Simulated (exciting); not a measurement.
Two BSE runs for the O K edge of Nb2O5, space group C2/m. Run A: exciting, all-electron LAPW+lo, LDA, exchange and screened direct term (singlet BSE), 3×3×3 shifted k points, 45 conduction bands, |G+q| up to 3 bohr⁻¹, full RPA screening with nempty = 75, Lorentzian half width 0.45 eV. Run B differs in one setting: k mesh, kernel cutoff, basis, band set, screening or width.

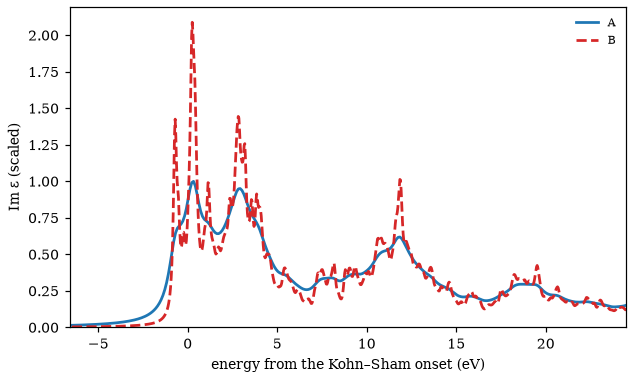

Energy from the Kohn–Sham onset, core level to the lowest empty state found on the meshes used; one zero for both, scaled to A's maximum.

Q: Which is the likeliest?

The half width (eV) from 0.45 to 0.11. Against run A the r.m.s. difference is 32 %. The highest maximum lies at 0.3 eV (2.09), against 0.3 eV (1.00). Only the width of each line changes; the area stays. A table step wider than the lines misses their tops. Other settings could leave a like mark; this is the change that was made.

Wall times of the underlying runs (exciting, LDA, LAPW, Nb2O5, 7 atoms), on shared hosts:

| run | k-mesh | empty bands | hardware | wall time |
| --- | --- | --- | --- | --- |
| SCF | 4×4×3 | – | 4 MPI ranks of Arm Neoverse V1 | 5.2 min |
| core-level BSE, from stored matrix elements | 3×3×3 | 45 | 4 MPI ranks of Arm Neoverse V1 | 16 min |
| core-level BSE, from stored matrix elements | 3×3×3 | 45 | 4 threads of Arm Neoverse V1 | 20 s |

Each time is that of one step. Some steps read the files of earlier runs, which need not all be listed here.

[Hosts, paths, dates, database ids (printed as entryN), source tags and the programs' standing remarks are cut or masked in the printed files.]
